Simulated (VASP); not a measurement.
# The band structure of CdSe

CdSe (space group F4̄3m, No. 216); a = 6.050 Å. These bands were calculated in VASP with the PBE functional (a plane-wave cutoff of 350 eV and 6 × 6 × 6 k-points). Dots are the computed points. Zero is the top of the valence band.

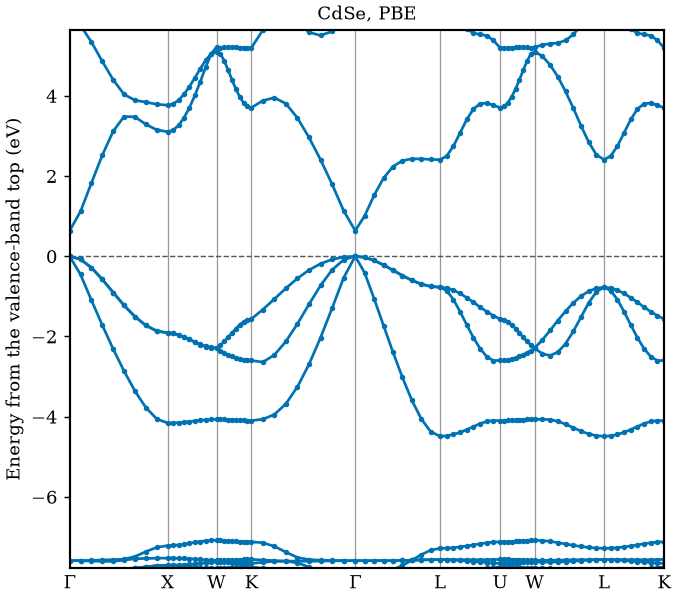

Both band edges lie at Γ on this path. The gap is 0.64 eV and direct on this path, to within 0.01 eV. The top valence bands (3 of them) reach down to −4.5 eV. Gaps from PBE tend to fall short of measured ones, often by a third or more. Spin–orbit coupling isn't included.

```
point  highest filled (eV)  lowest empty (eV)  difference (eV)
    Γ                 0.00               0.64             0.64
    X                −1.91               3.10             5.02
    W                −2.28               5.10             7.39
    K                −1.57               3.70             5.27
    L                −0.77               2.41             3.18
    U                −1.57               3.70             5.27
```

Cost of the run (VASP, SCF and bands, PBE, CdSe, 2 atoms, k-mesh 6×6×6, cutoff 350 eV): 10 s of wall time on 4 MPI ranks of Intel Xeon Platinum 8259CL at 2.50GHz (Skylake/Cascade Lake), shared host.
